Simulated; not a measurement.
# Paramagnetic NMR shifts of LiCrP₂O₇ against temperature

LiCrP₂O₇ (space group C2, No. 5). Each Cr ion has spin 3/2; the little of its spin density that sits at the other nuclei shifts their NMR lines. That density was computed with r²SCAN, relaxed atoms and all moments parallel, and scaled down to the polarisation that a field gives above the ordering temperature, as S(S + 1)/(T − θ), with θ set to zero, which leaves the size of the shifts rough.

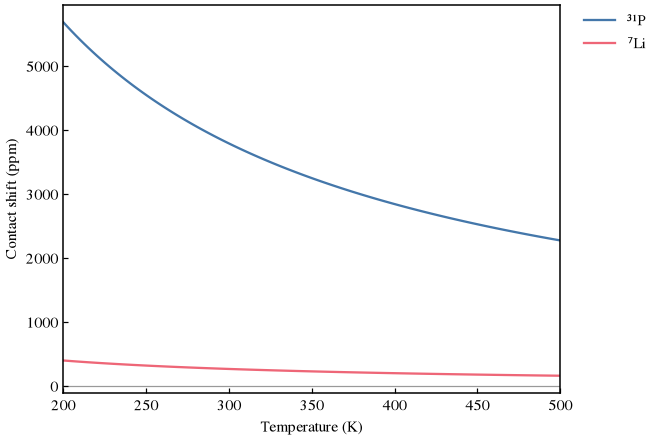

Of the nuclei drawn, P shifts most, from 5170 ppm at 220 K to 2370 ppm at 480 K. With θ = 0 each shift is proportional to 1/T, which is Curie's law; couplings between the moments change that. O is not drawn. A line that moves so with temperature is how one tells a paramagnetic shift from an ordinary chemical shift, which hardly moves. Orbital shifts and those from an anisotropic g aren't included. Whether LiCrP₂O₇ takes this structure at room conditions isn't tested here.

The run (SCF and fields at the nuclei, r2SCAN, spin-polarised, LiCrP2O7, 22 atoms, k-mesh 3×5×5, cutoff 500 eV) took 72 s on 4 threads of Intel Xeon Platinum 8375C at 2.90GHz (Ice Lake), shared host.
